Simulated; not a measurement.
# H₃MoNOS₂: single points with varied inputs

How do the results and run time of H₃MoNOS₂ respond when the settings are drawn wide?

Computed with an electronic-structure code, Gaussian basis. Level: the settings change from run to run.

## 1. The geometry

An earlier PBE0-D4 in a triple-zeta def2 set relaxation fixed the geometry. Mo takes a core potential in def2 sets; no spin-orbit term is included.

SMILES `[NH2][Mo]([OH])(=[S])=[S]`, 8 atoms, charge 0, spin multiplicity 1.

Atoms are counted from 1 here; the program's logs count them from 0.

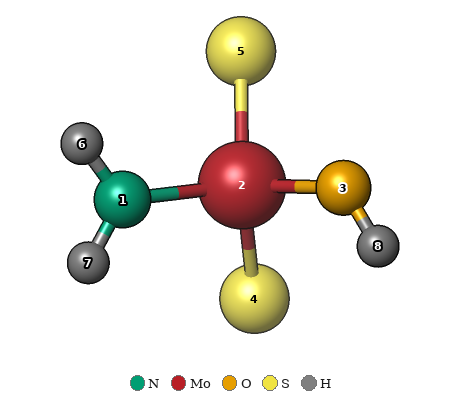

The structure; nitrogen teal, molybdenum red, oxygen amber, sulfur yellow, hydrogen grey; atoms are numbered from 1 in the order of the file.

## 2. wB97/x2c-TZVPPall

Options: atoms shaken by 0.08 Å.

The input, in.yaml:

```yaml
crystal:
  periodic: [false, false, false]
  atoms:
    - {symbol: N, position_ang: [-0.904353, 0.904823, 0.205587]}
    - {symbol: Mo, position_ang: [0.391306, -0.207588, -0.260705]}
    - {symbol: O, position_ang: [1.152891, -1.264863, 0.947397]}
    - {symbol: S, position_ang: [-0.372338, -1.262486, -1.794805]}
    - {symbol: S, position_ang: [1.763830, 0.974529, -1.058524]}
    - {symbol: H, position_ang: [-0.631554, 1.965763, 0.666464]}
    - {symbol: H, position_ang: [-1.917102, 0.813530, 0.316780]}
    - {symbol: H, position_ang: [0.739982, -2.113488, 1.175124]}
basis:
  gaussian: {orbitals: x2c-TZVPPall}
hamiltonian: {xc: {name: wB97}}
output: {forces: true}
```

Command:

```bash
$ dft run in.yaml --threads 4 --pin off --events-out ev --progress --plain --max-ram 10444MiB
```

Standard output, shortened:

```text
Functional definition: wB97
  name "wB97"
  cite "Chai & Head-Gordon, J. Chem. Phys. 128, 084106 (2008) doi:10.1063/1.2834918"
  cite "Becke, J. Chem. Phys. 107, 8554 (1997) doi:10.1063/1.475007"
[...]
  # The coefficients of nought are those of the uniform gas.
[...]
      + integral(e_c_pw_opposite_spin*poly(b97_u_opposite, 1, cos1, cos2, cos3, cos4))
1598 factors; their error is unknown
407 factors; integrals over basis functions are off by at most 3.8e-5 eV
[...]
mean field -135495.48731636 eV, -4979.3673167361 hartree, gradient 7.7e-5 eV, S^2 0.000000; 0 other end points of the search recorded, 0 dependent functions left out
[...]
reference -135495.48730042 eV, -4979.3673161504 hartree; 46, 46 occupied and 221, 221 virtual orbitals, 1598 factors
Total energy: -135495.48730042 eV, -4979.3673161504 hartree
Relativity: scalar
Atom 0 at    -0.904353     0.904823     0.205587 Å, force    -3.736828     7.694100     4.423639 eV/Å
Atom 1 at     0.391306    -0.207588    -0.260705 Å, force     0.628856    -1.446829    -1.748293 eV/Å
Atom 2 at     1.152891    -1.264863     0.947397 Å, force     1.023149    -2.936635     3.250027 eV/Å
Atom 3 at    -0.372338    -1.262486    -1.794805 Å, force    -1.478033    -2.156104    -2.260013 eV/Å
Atom 4 at     1.763830     0.974529    -1.058524 Å, force     3.588452     2.799564    -1.533147 eV/Å
Atom 5 at    -0.631554     1.965763     0.666464 Å, force    -1.037261    -4.197368    -1.873791 eV/Å
Atom 6 at    -1.917102     0.813530     0.316780 Å, force     0.581685    -0.158431    -0.262686 eV/Å
Atom 7 at     0.739982    -2.113488     1.175124 Å, force     0.429979     0.401704     0.004266 eV/Å
Dipole moment:    -0.554361     0.105651     0.634191 e Å
```

Run time: 15 s. Hardware: 4 threads of Arm Neoverse V1, shared host; peak memory 0.74 GiB.

Largest force 9.630 eV/Å, dipole 4.08 D.

## 3. r2SCAN/cc-pVTZ-DK

Set apart from the defaults: D3(BJ) with three-body dispersion.

The input, in.yaml:

```yaml
crystal:
  periodic: [false, false, false]
  atoms:
    - {symbol: N, position_ang: [-0.965509, 0.995246, 0.283295]}
    - {symbol: Mo, position_ang: [0.419908, -0.148688, -0.357221]}
    - {symbol: O, position_ang: [1.060027, -1.235758, 1.023535]}
    - {symbol: S, position_ang: [-0.389695, -1.324333, -1.899899]}
    - {symbol: S, position_ang: [1.989165, 1.067813, -1.048351]}
    - {symbol: H, position_ang: [-0.802010, 1.935736, 0.610309]}
    - {symbol: H, position_ang: [-1.948618, 0.784428, 0.200282]}
    - {symbol: H, position_ang: [0.728831, -2.131643, 1.132249]}
basis:
  gaussian: {orbitals: cc-pVTZ-DK}
hamiltonian: {xc: {name: r2SCAN}, dispersion: d3bjatm}
```

The command is unchanged.

Standard output:

```text
Functional definition: r2SCAN
  name "r2SCAN"
  cite "Furness, Kaplan, Ning, Perdew & Sun, J. Phys. Chem. Lett. 11, 8208 (2020) doi:10.1021/acs.jpclett.0c02405"
  cite "Furness, Kaplan, Ning, Perdew & Sun, J. Phys. Chem. Lett. 11, 9248 (2020) doi:10.1021/acs.jpclett.0c03077"
  parent r2scan
  parameter k0 = 0.174
  parameter k1 = 0.065
  parameter a1 = 4.9479
  exchange = r2scan_x(k0 = k0, k1 = k1, a1 = a1)
  correlation = r2scan_c
1665 factors; their error is unknown
mean field evaluation 1: about -135471.6568 eV, gradient 8.7e1 eV
mean field evaluation 2: about -135349.5746 eV, gradient 2.2e2 eV
mean field evaluation 4: about -135465.4905 eV, gradient 1.0e2 eV
mean field evaluation 8: about -135485.4805 eV, gradient 2.8e0 eV
mean field evaluation 16: about -135485.4386 eV, gradient 3.6e-2 eV
mean field -135485.43859268 eV, -4978.9980329522 hartree, gradient 3.3e-5 eV, S^2 0.000000; 0 other end points of the search recorded, 0 dependent functions left out
reference -135485.43861389 eV, -4978.9980337319 hartree; 46, 46 occupied and 201, 201 virtual orbitals, 1665 factors
Total energy: -135485.51691460 eV, -4979.0009112296 hartree
Relativity: scalar
```

Run time: 11 s. Hardware: 4 threads of Arm Neoverse V1, shared host; peak memory 0.5 GiB.

## 4. SVWN5/STO-3G

Options: atoms shaken by 0.08 Å.

The input, in.yaml:

```yaml
crystal:
  periodic: [false, false, false]
  atoms:
    - {symbol: N, position_ang: [-0.985876, 1.033803, 0.194017]}
    - {symbol: Mo, position_ang: [0.369490, -0.053587, -0.357881]}
    - {symbol: O, position_ang: [0.985700, -1.304070, 1.070776]}
    - {symbol: S, position_ang: [-0.398388, -1.196699, -1.927643]}
    - {symbol: S, position_ang: [1.987320, 0.990142, -0.935664]}
    - {symbol: H, position_ang: [-0.721272, 1.836580, 0.642489]}
    - {symbol: H, position_ang: [-2.035364, 0.684228, 0.156095]}
    - {symbol: H, position_ang: [0.741785, -2.104851, 1.032474]}
basis:
  gaussian: {orbitals: STO-3G}
hamiltonian: {xc: {name: SVWN5}}
output: {forces: true}
```

The command is unchanged.

Standard output, shortened:

```text
Functional definition: SVWN5
  name "SVWN5"
  cite "Dirac, Proc. Camb. Phil. Soc. 26, 376 (1930) doi:10.1017/S0305004100016108"
  cite "Slater, Phys. Rev. 81, 385 (1951) doi:10.1103/PhysRev.81.385"
  cite "Vosko, Wilk & Nusair, Can. J. Phys. 58, 1200 (1980) doi:10.1139/p80-159"
[...]
716 factors; integrals over basis functions are off by at most 2.2e-4 eV
[...]
mean field -131897.27998282 eV, -4847.1356361813 hartree, gradient 4.6e-5 eV, S^2 0.000000; 0 other end points of the search recorded, 0 dependent functions left out
[...]
reference -131897.28000486 eV, -4847.1356369910 hartree; 46, 46 occupied and 12, 12 virtual orbitals, 716 factors
Total energy: -131897.28000486 eV, -4847.1356369910 hartree
Atom 0 at    -0.985876     1.033803     0.194017 Å, force    -3.554560    -5.208861    -2.351115 eV/Å
Atom 1 at     0.369490    -0.053587    -0.357881 Å, force     0.718207    -6.828811     1.478418 eV/Å
Atom 2 at     0.985700    -1.304070     1.070776 Å, force     3.522131    18.715727    -2.150942 eV/Å
Atom 3 at    -0.398388    -1.196699    -1.927643 Å, force     0.790692     1.039578     1.279134 eV/Å
Atom 4 at     1.987320     0.990142    -0.935664 Å, force     1.060663     0.987835    -0.378217 eV/Å
Atom 5 at    -0.721272     1.836580     0.642489 Å, force     0.212574     4.953053     2.745993 eV/Å
Atom 6 at    -2.035364     0.684228     0.156095 Å, force     2.259817     1.665878     0.509353 eV/Å
Atom 7 at     0.741785    -2.104851     1.032474 Å, force    -5.009523   -15.324400    -1.132624 eV/Å
Dipole moment:    -0.479427     0.050793     0.333310 e Å
```

Run time: 0.85 s. Hardware: 4 threads of Arm Neoverse V1, shared host.

Largest force 19.165 eV/Å, dipole 2.82 D.

## 5. CAM-B3LYP/STO-3G

Options: charge +1, multiplicity 2, D3(BJ) with three-body dispersion, relativity set to scalar, high accuracy.

The input, in.yaml:

```yaml
crystal:
  periodic: [false, false, false]
  atoms:
    - {symbol: N, position_ang: [-0.965509, 0.995246, 0.283295]}
    - {symbol: Mo, position_ang: [0.419908, -0.148688, -0.357221]}
    - {symbol: O, position_ang: [1.060027, -1.235758, 1.023535]}
    - {symbol: S, position_ang: [-0.389695, -1.324333, -1.899899]}
    - {symbol: S, position_ang: [1.989165, 1.067813, -1.048351]}
    - {symbol: H, position_ang: [-0.802010, 1.935736, 0.610309]}
    - {symbol: H, position_ang: [-1.948618, 0.784428, 0.200282]}
    - {symbol: H, position_ang: [0.728831, -2.131643, 1.132249]}
basis:
  gaussian: {orbitals: STO-3G}
total_charge: 1
magnetization: {spin_polarized: true, initial_magnetization: 1}
hamiltonian: {xc: {name: CAM-B3LYP}, dispersion: d3bjatm, pseudopotentials: {relativity: scalar}}
accuracy: high
output: {forces: true}
```

Same command.

Standard output, shortened:

```text
Functional definition: CAM-B3LYP
  name "CAM-B3LYP"
  cite "Yanai, Tew & Handy, Chem. Phys. Lett. 393, 51 (2004) doi:10.1016/j.cplett.2004.06.011"
  cite "Iikura, Tsuneda, Yanai & Hirao, J. Chem. Phys. 115, 3540 (2001) doi:10.1063/1.1383587"
  cite "Becke, Phys. Rev. A 38, 3098 (1988) doi:10.1103/PhysRevA.38.3098"
  cite "Lee, Yang & Parr, Phys. Rev. B 37, 785 (1988) doi:10.1103/PhysRevB.37.785"
  cite "Vosko, Wilk & Nusair, Can. J. Phys. 58, 1200 (1980) doi:10.1139/p80-159"
[...]
  # Exact exchange under (alpha + beta erf(omega r))/r, Becke's under what is left of 1/r.
[...]
1257 factors; integrals over basis functions are off by at most 3.3e-8 eV
308 factors; integrals over basis functions are off by at most 1.5e-9 eV
[...]
mean field -133576.40399353 eV, -4908.8423054237 hartree, gradient 6.0e-8 eV, S^2 0.852261; 4 other end points of the search recorded, 0 dependent functions left out
[...]
reference -133576.40401136 eV, -4908.8423060788 hartree; 46, 45 occupied and 12, 13 virtual orbitals, 1257 factors
Total energy: -133576.67574299 eV, -4908.8522920321 hartree
Relativity: scalar
Atom 0 at    -0.965509     0.995246     0.283295 Å, force     3.313812    -2.903053    -1.382547 eV/Å
Atom 1 at     0.419908    -0.148688    -0.357221 Å, force    -0.869912    -1.183943     2.007513 eV/Å
Atom 2 at     1.060027    -1.235758     1.023535 Å, force    -0.234286     5.019174    -3.030181 eV/Å
Atom 3 at    -0.389695    -1.324333    -1.899899 Å, force     0.992699     1.246406     1.222078 eV/Å
Atom 4 at     1.989165     1.067813    -1.048351 Å, force    -0.531951    -0.669870    -0.024895 eV/Å
Atom 5 at    -0.802010     1.935736     0.610309 Å, force     0.118348     1.699720     0.713992 eV/Å
Atom 6 at    -1.948618     0.784428     0.200282 Å, force    -1.830339    -0.210658    -0.027812 eV/Å
Atom 7 at     0.728831    -2.131643     1.132249 Å, force    -0.958372    -2.997775     0.521853 eV/Å
Dipole moment:    -0.318573    -0.030642     0.098291 e Å
```

Run time: 9.5 s. Hardware: 4 threads of Arm Neoverse V1, shared host.

Largest force 5.868 eV/Å, ⟨S²⟩ 0.852. The spin excess of 0.10 shows a contaminated determinant.

## 6. SPW92/cc-pVTZ-DK

This run has high accuracy.

Changes to in.yaml since step 5:

```diff
@@ -12,6 +12,4 @@
 basis:
-  gaussian: {orbitals: STO-3G}
-total_charge: 1
-magnetization: {spin_polarized: true, initial_magnetization: 1}
-hamiltonian: {xc: {name: CAM-B3LYP}, dispersion: d3bjatm, pseudopotentials: {relativity: scalar}}
+  gaussian: {orbitals: cc-pVTZ-DK}
+hamiltonian: {xc: {name: SPW92}}
 accuracy: high
```

Launched as before.

Standard output, shortened:

```text
Functional definition: SPW92
  name "SPW92"
  cite "Dirac, Proc. Camb. Phil. Soc. 26, 376 (1930) doi:10.1017/S0305004100016108"
  cite "Slater, Phys. Rev. 81, 385 (1951) doi:10.1103/PhysRev.81.385"
  cite "Perdew & Wang, Phys. Rev. B 45, 13244 (1992) doi:10.1103/PhysRevB.45.13244"
[...]
4247 factors; integrals over basis functions are off by at most 4.6e-9 eV
[...]
mean field -135258.54822376 eV, -4970.6599656864 hartree, gradient 7.7e-8 eV, S^2 0.000000; 0 other end points of the search recorded, 0 dependent functions left out
[...]
reference -135258.54823025 eV, -4970.6599659246 hartree; 46, 46 occupied and 201, 201 virtual orbitals, 4247 factors
Total energy: -135258.54823025 eV, -4970.6599659246 hartree
Relativity: scalar
Atom 0 at    -0.965509     0.995246     0.283295 Å, force     0.424284    -0.355571    -0.177846 eV/Å
Atom 1 at     0.419908    -0.148688    -0.357221 Å, force    -0.132462    -0.072050     0.416454 eV/Å
Atom 2 at     1.060027    -1.235758     1.023535 Å, force     0.212494     0.666295    -0.174565 eV/Å
Atom 3 at    -0.389695    -1.324333    -1.899899 Å, force    -0.090455    -0.119003    -0.175449 eV/Å
Atom 4 at     1.989165     1.067813    -1.048351 Å, force     0.184331     0.144623    -0.077302 eV/Å
Atom 5 at    -0.802010     1.935736     0.610309 Å, force     0.112531     0.461793     0.165138 eV/Å
Atom 6 at    -1.948618     0.784428     0.200282 Å, force    -0.482161    -0.137810    -0.043348 eV/Å
Atom 7 at     0.728831    -2.131643     1.132249 Å, force    -0.228562    -0.588277     0.066918 eV/Å
Dipole moment:    -0.538984     0.020332     0.431426 e Å
```

Wall time 29 s (4 threads of Arm Neoverse V1, shared host); peak memory 1.7 GiB.

Largest force 0.721 eV/Å, dipole 3.32 D.

(Continued in part 2 of 2.)
